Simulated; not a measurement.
# The crystal structure of MnNbP

MnNbP (space group Pnma, No. 62); a = 6.136 Å, b = 3.510 Å and c = 7.135 Å. Cell and atoms were relaxed with PBEsol.

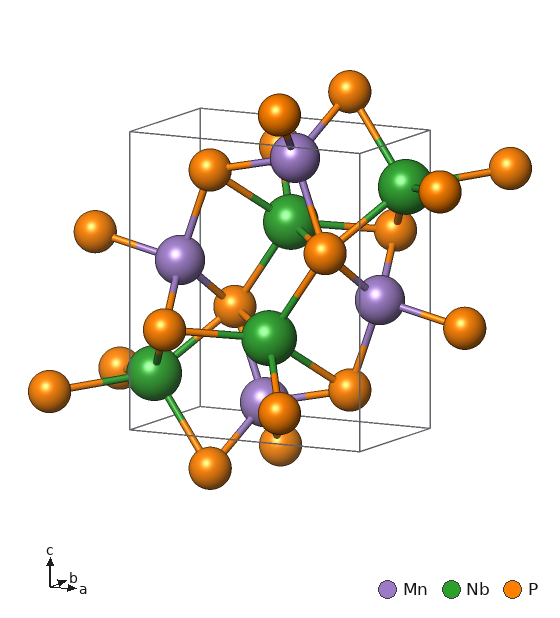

Thin lines mark the conventional cell. Atoms beyond the cell are drawn where they complete the neighbours of those inside.

**By how many P atoms is Mn surrounded, and in which shape?** Four P, at the corners of a distorted tetrahedron, 2.27–2.36 Å away.

**How many P atoms surround each Nb, and how are they arranged?** Five P, at the corners of a square pyramid, 2.56–2.62 Å away.

Run time: 4.9 min on 8 threads of Arm Neoverse V1, shared host (cell relaxation, PBEsol, spin-polarised, MnNbP, 12 atoms, k-mesh 6×8×4, cutoff 420 eV).
